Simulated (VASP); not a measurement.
# Atomic motion in the optical modes of SrFe₂As₂

SrFe₂As₂, tetragonal, space group I4/mmm (No. 139); a = 3.930 Å and c = 10.631 Å. The arrows show how the atoms move in two of the vibrations at the zone centre; half a period later all arrows turn round. Modes computed with PBEsol+D3(BJ) in VASP (10 × 10 × 10 k-points), at the computed lattice constants.

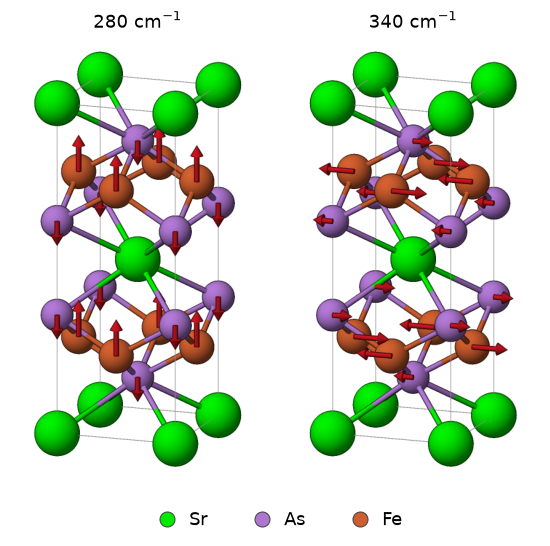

- The mode at 280 cm⁻¹: Fe has 62 % of the kinetic energy.
- The mode at 340 cm⁻¹ is twofold, so the motion can also point elsewhere; in it only As and Fe atoms move.

The run is spin-polarised.

Run time: 6.9 min on 8 MPI ranks of Intel Xeon 6975P-C (Granite Rapids), shared host (VASP, finite displacements, PBEsol+D3(BJ), spin-polarised, SrFe2As2, 5 atoms, k-mesh 10×10×10, cutoff 450 eV).
